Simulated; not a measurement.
# Formation energy and levels of the substitutional impurity F_P in BP (F-43m)

Aim: at which Fermi levels does F_P in BP (F-43m) change its charge? The model is a cell of 54 host atoms with 1 P taken out and 1 F put in.

Calculated with an electronic-structure code; place-levels on r2SCAN runs: charge-transition levels and formation energies with image-charge correction and potential alignment at the atomic sites; PAW set soft_1.

## 1. The structure

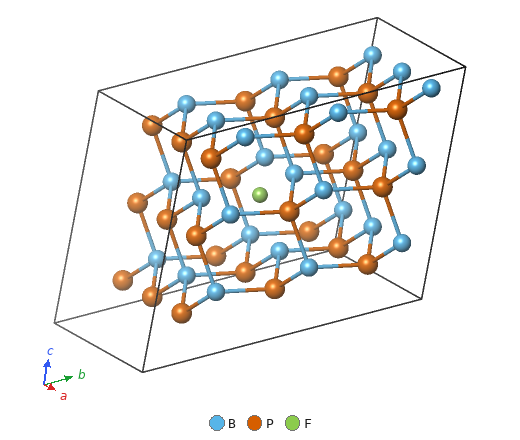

The cell as given, slightly off an axis (boron blue, phosphorus orange, fluorine green).

The cell holds 54 atoms: 27 B, 26 P and 1 F. Cell: a = 9.623 Å, b = 9.623 Å, c = 9.623 Å, α = 60.0°, β = 60.0°, γ = 60.0°. It derives from BP (space group F-43m). Nearest the centre at fractional (0.250, 0.583, 0.583): F10 at 0.00 Å, B35 at 1.96 Å, B29 at 1.96 Å, B17 at 1.96 Å, B33 at 1.96 Å, P28 at 3.21 Å, P14 at 3.21 Å, P6 at 3.21 Å.

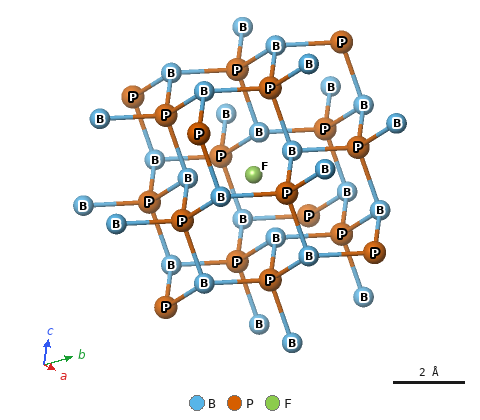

The atoms within 5 Å of the centre.

Coordinates:

```xyz
54
Lattice="0.0000 6.8046 6.8046 6.8046 0.0000 6.8046 6.8046 6.8046 0.0000" Properties=species:S:1:pos:R:3 pbc="T T T"
B     0.0000    0.0000    0.0000
P     3.4023    3.4023    3.4023
B     2.2682    2.2682    0.0000
P     5.6705    5.6705    3.4023
B     4.5364    4.5364    0.0000
P     7.9386    7.9386    3.4023
B     2.2682    0.0000    2.2682
P     5.6705    3.4023    5.6705
B     4.5364    2.2682    2.2682
F     7.9386    5.6705    5.6705
B     6.8046    4.5364    2.2682
P    10.2068    7.9386    5.6705
B     4.5364    0.0000    4.5364
P     7.9386    3.4023    7.9386
B     6.8046    2.2682    4.5364
P    10.2068    5.6705    7.9386
B     9.0727    4.5364    4.5364
P    12.4750    7.9386    7.9386
B     0.0000    2.2682    2.2682
P     3.4023    5.6705    5.6705
B     2.2682    4.5364    2.2682
P     5.6705    7.9386    5.6705
B     4.5364    6.8046    2.2682
P     7.9386   10.2068    5.6705
B     2.2682    2.2682    4.5364
P     5.6705    5.6705    7.9386
B     4.5364    4.5364    4.5364
P     7.9386    7.9386    7.9386
B     6.8046    6.8046    4.5364
P    10.2068   10.2068    7.9386
B     4.5364    2.2682    6.8046
P     7.9386    5.6705   10.2068
B     6.8046    4.5364    6.8046
P    10.2068    7.9386   10.2068
B     9.0727    6.8046    6.8046
P    12.4750   10.2068   10.2068
B     0.0000    4.5364    4.5364
P     3.4023    7.9386    7.9386
B     2.2682    6.8046    4.5364
P     5.6705   10.2068    7.9386
B     4.5364    9.0727    4.5364
P     7.9386   12.4750    7.9386
B     2.2682    4.5364    6.8046
P     5.6705    7.9386   10.2068
B     4.5364    6.8046    6.8046
P     7.9386   10.2068   10.2068
B     6.8046    9.0727    6.8046
P    10.2068   12.4750   10.2068
B     4.5364    4.5364    9.0727
P     7.9386    7.9386   12.4750
B     6.8046    6.8046    9.0727
P    10.2068   10.2068   12.4750
B     9.0727    9.0727    9.0727
P    12.4750   12.4750   12.4750
```

Screening for the image-charge correction: ε∞ = 9.31, ε0 = 9.42, computed on the host (DFPT, PBEsol, on the r2SCAN cell), and a cell off the functional's own equilibrium shifts the ionic part.

The cell's shortest repeat is 9.6 Å.

## 2. The runs of each charge state

A transition level is the Fermi level at which two charge states cost the same, so each charge needs its own total energy, at its own relaxed structure.

Random displacements of about 0.05 Å break the site symmetry at the start, so that the relaxation can reach a distorted minimum if there is one. Forces are taken on a 2×2×2 shifted mesh. The cell holds 1 electron more than the neutral one, with a uniform background that keeps it neutral on the whole. The electron count is odd, so at least one spin is unpaired; this run locks the moment at 1 μB.

The sampling was tested on the host first: at the k-points planned (1x1x1 shifted 0.25 0.25 0.25) its energy lies 0.152 eV an atom from the dense-mesh value, so the final energies take a denser sampling.

One of the inputs; charge, spin and start change from state to state.

qm1_M1.relax/input.yaml reads:

```yaml
crystal:
  lattice:
    - [0.0, 2.26818541, 2.26818541]
    - [2.26818541, 0.0, 2.26818541]
    - [2.26818541, 2.26818541, 0.0]
  atoms:
    - { symbol: B, position: [0.0, 0.0, 0.0] }
    - { symbol: P, position: [0.75, 0.75, 0.75] }
  supercell: [3, 3, 3]
  defects: [{ substitution: { at: 9, symbol: F } }]
total_charge: -1
basis:
  ecutwfc: 500
  xc_grid: 2
hamiltonian:
  xc: r2scan
  pseudopotentials: { kind: paw, paw: { folder: soft_1 } }
kpoints:
  mp_grid: { grid: [2, 2, 2], shift: [0.5, 0.5, 0.5] }
magnetization:
  spin_polarized: true
  initial_magnetization: 1
  spin_locking: { lock_magnetization: hard }
scf:
  occupations: { method: fixed }
  max_iter: 80
output:
  forces: true
  charged_corrections: { epsilon: 9.31, static_epsilon: 9.42 }
relax:
  f_tol: 0.02
  max_steps: 80
  random_displacement: { amplitude: 0.05, seed: 6252 }
checkpoint:
  write: "../qm1_M1.relax.run"
  compress: false
  write_wavefunctions: true
  write_every: 100000
```

Started as:

```bash
$ dft run input.yaml --threads 4 --pin off --max-ram 7536MiB --backend cpu --events-out ev --progress --plain --runs-dir out
```

The run of this state that the levels use, under r2SCAN:

qm1_M1.point/input.yaml reads:

```yaml
crystal:
  checkpoint: "../qm1_M1.relax.run"
  host: checkpoint
total_charge: -1
basis:
  ecutwfc: 500
  xc_grid: 2
hamiltonian:
  xc: r2scan
  pseudopotentials: { kind: paw, paw: { folder: soft_1 } }
kpoints:
  mp_grid: { grid: [2, 2, 2], shift: [0.5, 0.5, 0.5] }
magnetization:
  spin_polarized: true
  initial_magnetization: 1
  spin_locking: { lock_magnetization: hard }
scf:
  occupations: { method: fixed }
  max_iter: 80
output:
  forces: true
  eigenvalues: true
  charged_corrections:
    epsilon: 9.31
    static_epsilon: 9.42
    defect_position: [0.25, 0.583333, 0.583333]
  eigenstates: { localisation: true }
  populations: true
  efg: {}
checkpoint:
  read: "../qm1_M1.relax.run"
  write: "../qm1_M1.point.run"
  compress: false
  write_wavefunctions: false
  write_every: 100000
```

Relaxations under r2SCAN at a 2×2×2 shifted mesh; times on 4 threads of Arm Neoverse V1, shared host:

```
charge  moment (μB)  occupations    outcome  steps  largest displacement against the far atoms (Å)     time
    −1            1        fixed  converged     12                                            0.62   13 min
     0            0        fixed  converged      7                                            0.57  3.6 min
    +1            1        fixed  converged      8                                            0.53  9.9 min
    +2            0        fixed  converged     10                                            0.50  4.3 min
     0            2        fixed  converged     11                                            0.57   14 min
    +2            2        fixed  converged      9                                            0.53   12 min
```

Single points under r2SCAN at a 2×2×2 shifted mesh; times on 4 threads of Arm Neoverse V1, shared host:

```
charge  moment (μB)  occupations    outcome  time
    −1            1        fixed  converged  60 s
     0            0        fixed  converged  29 s
    +1            1        fixed  converged  59 s
    +2            0        fixed  converged  29 s
     0            2        fixed  converged  66 s
    +2            2        fixed  converged  60 s
```

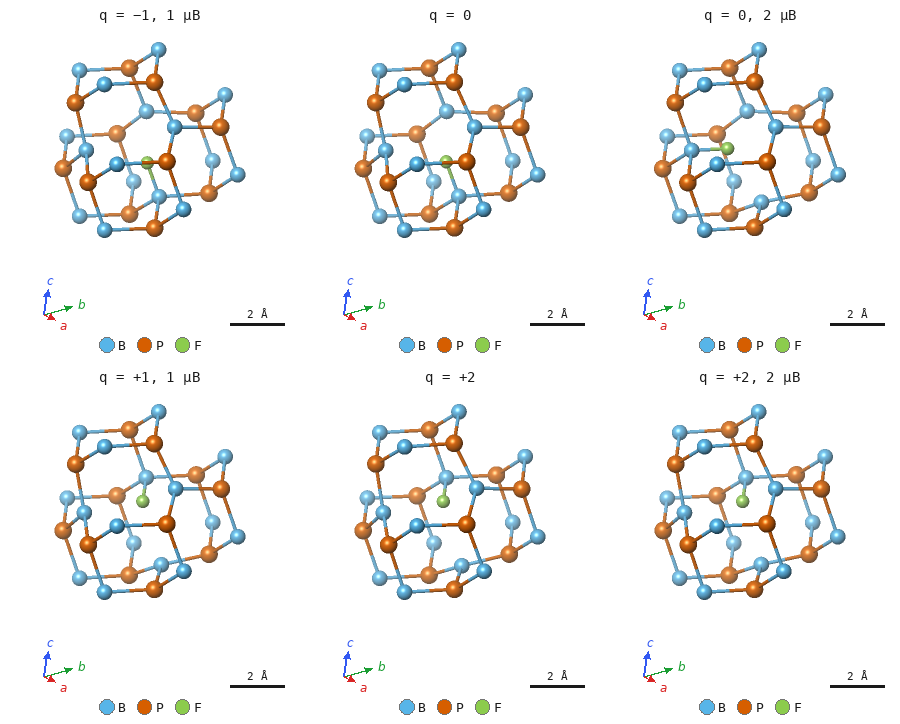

The structures near the centre after relaxation with r2SCAN, by charge.

Distances (Å) from F10 to the nearest atoms after relaxation with r2SCAN:

```
charge  moment (μB)      1.      2.      3.      4.      5.      6.
    −1            1  B 1.40  B 2.47  B 2.49  B 2.49  P 2.74  P 2.75
     0            0  B 1.43  B 2.45  B 2.45  B 2.49  P 2.75  P 2.78
     0            2  B 1.42  B 2.49  B 2.49  B 2.51  P 2.77  P 2.77
    +1            1  B 1.44  B 2.49  B 2.49  B 2.51  P 2.79  P 2.80
    +2            0  B 1.46  B 2.53  B 2.53  B 2.53  P 2.82  P 2.82
    +2            2  B 1.44  B 2.48  B 2.48  B 2.51  P 2.79  P 2.81
```

## 3. Placing the levels, r2SCAN

A charged cell interacts with its images and the background, and its potential has another zero than the host's. place-levels removes the first by a point-charge model, screened by the static dielectric constant since the ions have relaxed around the charge, and the second by comparing potentials at atoms far from the defect.

The host is a run of the defect-free crystal in the same cutoffs, grids and k-points, so that basis and sampling errors cancel in part in the differences. The host is run in a cell of 2 atoms on a matching mesh. Its band edges are searched through the zone by a band path, so the gap is smaller than, or equal to, that on the mesh. Chemical potentials are energies per atom of P (black phosphorus) and F (F2 molecule), run with the same functional and cutoff.

levels.point.yaml reads:

```yaml
host:
  run: host.point.run
states: [qm1_M1.point.run, q0.point.run, qp1_M1.point.run, qp2.point.run, q0_M2.point.run, qp2_M2.point.run]
geometry_from:
  qm1_M1.point.run: qm1_M1.relax.run
  q0.point.run: q0.relax.run
  qp1_M1.point.run: qp1_M1.relax.run
  qp2.point.run: qp2.relax.run
  q0_M2.point.run: q0_M2.relax.run
  qp2_M2.point.run: qp2_M2.relax.run
  host.point.run: host.relax.run
chemical_potentials:
  P:
    energy: -759.166194
    dataset: "<sha256 of the dataset>"
  F:
    energy: -806.862156
    dataset: "<sha256 of the dataset>"
epsilon: 9.31
static_epsilon: 9.42
vertical:
  - { from: qm1_M1.point.run, to: qm1_M1.point_neutral.run }
  - { from: qp1_M1.point.run, to: qp1_M1.point_neutral.run }
  - { from: qp2.point.run, to: qp2.point_neutral.run }
  - { from: qp2_M2.point.run, to: qp2_M2.point_neutral.run }
```

Started as:

```bash
$ dft place-levels levels.point.yaml -- --threads 4 --pin off --max-ram 7536MiB
```

Numbers of over 12 decimals in the logs are rounded to 6 here.

The log of the run:

```text
[... repeated set-up lines and file paths are left out, and long positions are rounded to six places ...]
(+2/+1) 0.152 eV beneath the valence edge (-0.350 eV without the band-filling correction), in the valence band
(+1/0) 0.442 eV above the valence edge, 0.965 eV under the conduction edge
(0/-1) 1.420 eV above the valence edge, in the conduction band
formation energy of charge +2: +1.473 eV with the Fermi level at the valence edge
formation energy of charge +1: +1.322 eV with the Fermi level at the valence edge
formation energy of charge 0: +1.764 eV with the Fermi level at the valence edge
formation energy of charge -1: +3.184 eV with the Fermi level at the valence edge
vertical -1 to 0: no energy, since no alignment is typed
  the change from vertical[0].from (qm1_M1.point.run) to vertical[0].to (qm1_M1.point_neutral.run): by its potential at epsilon 9.31 it stands at 0.254 0.618 0.665, with an rms radius of about 2.3 Å (1.7 1.5 0.7 Å across the planes of the cell's vectors); [...]
vertical +1 to 0: no energy, since no alignment is typed
[...]
of states[5] (qp2_M2.point.run): it parts from the run at its places by a charge that spreads by about 2.1 Å along one vector (1.4 Å or more is wide), by its potential at epsilon 9.31, taken for that of held ions (one typed too small widens it), where the [...]
  of states[4] (q0_M2.point.run): its moments are held at its close (magnetization.spin_locking), by a field of 0.128 eV a Bohr magneton, and its energy and levels are of the state that this holds: a run that lets them go can end lower; [...]
  of vertical[0].from (qm1_M1.point.run): stability_check_not_made; [...]
  of vertical[1].from (qp1_M1.point.run): stability_check_not_made; [...]
  of vertical[2].from (qp2.point.run): it parts from the run at its places by a charge that spreads by about 1.4 Å along one vector (1.4 Å or more is wide), by its potential at epsilon 9.31, taken for that of held ions (one typed too small widens it), where [...]
  of vertical[3].from (qp2_M2.point.run): its moments are held at its close (magnetization.spin_locking), by a field of 0.466 eV a Bohr magneton, and its energy and levels are of the state that this holds: a run that lets them go can end lower; [...]
```

Run time: 0.64 s. Hardware: 4 threads of Arm Neoverse V1, shared host.

Levels between the charges placed, in eV above the valence top:

```
        gap (eV)  (+2/+1)  (+1/0)  (0/−1)
r2SCAN      1.41    -0.15    0.44    1.42
```

Corrections by state:

```
charge  moment (μB)  image terms and alignment (eV)  band filling (eV)  ε used  over the lowest of its charge, as the program ranks them, band filling apart (eV)
    +2          0.0                           0.292             -0.198    9.42                                                                              0.000
    +1          1.0                          -0.059                  -    9.42                                                                              0.000
     0          0.0                           0.000                  -       -                                                                              0.000
    −1          1.0                           0.467                  -    9.42                                                                              0.000
    +2          2.0                           0.144                  -    9.42                                                                              0.669
     0          2.0                           0.000                  -       -                                                                              0.332
```

The charged structures listed were also run neutral, and place-levels reads from each pair, by the potential or the spins, how wide the charge is by which they differ; that can be the carrier of either run.

```
charge  rms radius (Å)  spread where it is widest against the cell (Å)  wide from (Å)  reading
    +2             2.1                                            1.41           1.36     wide
    +1             2.2                                            1.43           1.36     wide
    −1             2.3                                            1.67           1.36     wide
```

The neutral runs of these pairs need not share the spin of the lowest neutral state, and very wide values only mean spread over the cell.

From the program's caveats on the states, each cut to its opening words:

- charge +2, +1 (1 μB): it parts from the run at its places by a charge that spreads by about 1.4 Å along one vector (1.4 Å or more is wide), by its potential at epsilon 9.31, taken [...]
- charge +2: a band-filling correction moves a carrier to the host's band edge, which changes its energy by -0.198 eV
- charge +2: its alignment with the host at atomic sites is doubtful: the mean over the far sites moves by -0.2602 eV from their farther parts to their nearer, more than [...]
- charge +1 (1 μB): its alignment with the host at atomic sites is doubtful: the mean over the far sites moves by -0.1525 eV from their farther parts to their nearer, more than [...]
- charge +1 (1 μB), −1 (1 μB), +2 (2 μB), 0 (2 μB): flagged: stability check not made
- charge −1 (1 μB): it parts from the run at its places by a charge that spreads by about 1.7 Å along one vector (1.4 Å or more is wide), by its potential at epsilon 9.31, taken [...]
- charge −1 (1 μB): its alignment with the host at atomic sites is doubtful: the mean over the far sites moves by +0.0860 eV from their farther parts to their nearer, more than [...]
- charge +2 (2 μB): it parts from the run at its places by a charge that spreads by about 2.1 Å along one vector (1.4 Å or more is wide), by its potential at epsilon 9.31, taken [...]
- charge +2 (2 μB): its alignment with the host at atomic sites is doubtful: the mean over the far sites moves by -0.0703 eV from their farther parts to their nearer, more than [...]
- charge +2 (2 μB): its moments are held at its close (magnetization.spin_locking), by a field of 0.466 eV a Bohr magneton, and its energy and levels are of the state that this [...]
- charge +2 (2 μB): filled levels lie above empty ones at the fixed electron count
- charge 0 (2 μB): its moments are held at its close (magnetization.spin_locking), by a field of 0.128 eV a Bohr magneton, and its energy and levels are of the state that this [...]

Chemical potentials of the elements' reference phases, run alike. Formation energies (elemental references), with the Fermi level at the valence top and at the conduction bottom (gap 1.41 eV):

```
charge  at valence top (eV)  at conduction bottom (eV)  correction included (eV)
    +2                 1.47                       4.29                      0.09
    +1                 1.32                       2.73                     -0.06
     0                 1.76                       1.76                      0.00
    −1                 3.18                       1.78                      0.47
```

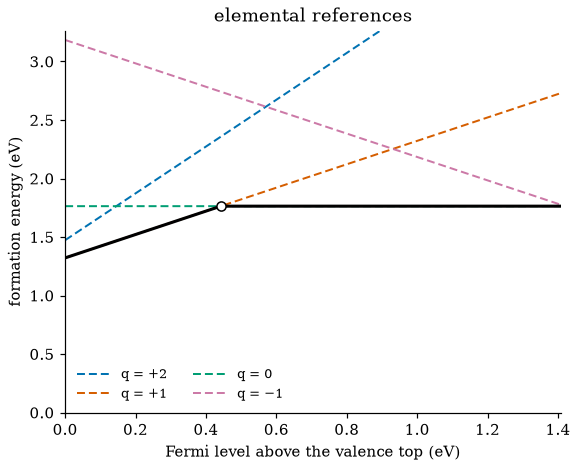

Formation energy against Fermi level; the thick line follows the lowest charge state and circles mark the transition levels.

## 4. Outcome

| Item | Value |
| --- | --- |
| gap of the host | 1.41 eV (r2SCAN) |
| level (plus 2/plus 1) | 0.15 eV below the valence top (-0.35 eV above the valence top without the band-filling term) |
| level (plus 1/0) | 0.44 eV above the valence top |
| level (0/minus 1) | 1.42 eV above the valence top, past the conduction bottom |
| lowest of the charges placed, just above the valence top (0.02 eV) | +1 |
| lowest of the charges placed, just below the conduction bottom (0.02 eV) | 0 |
| lowest formation energy at mid-gap of the charges run, elemental references | 1.76 eV |

What this shows: Of the charges placed (−1, 0, +1 and +2), the lowest changes at 0.44 eV (+1/0) above the valence top, in a gap of 1.41 eV. (0/−1) lies 0.01 eV from a band edge, less than the doubt on such levels. States placed: +2 at 0 μB and 2 μB; +1 at 1 μB; 0 at 0 μB and 2 μB; −1 at 1 μB. Other spin states or structures, where not listed, weren't placed. The program finds carriers beyond a band edge of the host and adds a band-filling term at charge +2 (-0.20 eV); steps to such a charge show no bound level, and a defect level inside a band would be read the same way. F is taken at its element; compounds, which aren't counted here, bound the chemical potentials and would shift these formation energies. The program doubts the alignment of potentials for at least one state, a sign that the cell is small. Keep in mind: r2SCAN makes the gap too small and tends to spread out bound carriers; where a gas molecule sets a chemical potential or the host's formation energy, its binding is uncorrected.

[Logs are printed without paths, hosts, clocks, repeated set-up lines and the standing remarks that a program may print on its own settings, such as how far it seeks lower states.]

[Hosts, paths, dates, database ids (printed as entryN), source tags and the programs' standing remarks are cut or masked in the printed files.]

[Where a table of states has a column of steps, it counts the stored structures, which are thinned; the runs took as many ionic steps or more.]

[A defect's name tells the site on which it was built; relaxed atoms can leave that site.]

[For some hosts the program warned that the k-mesh of the response run may be too coarse for force constants and the static dielectric constant; such warnings are not shown here.]
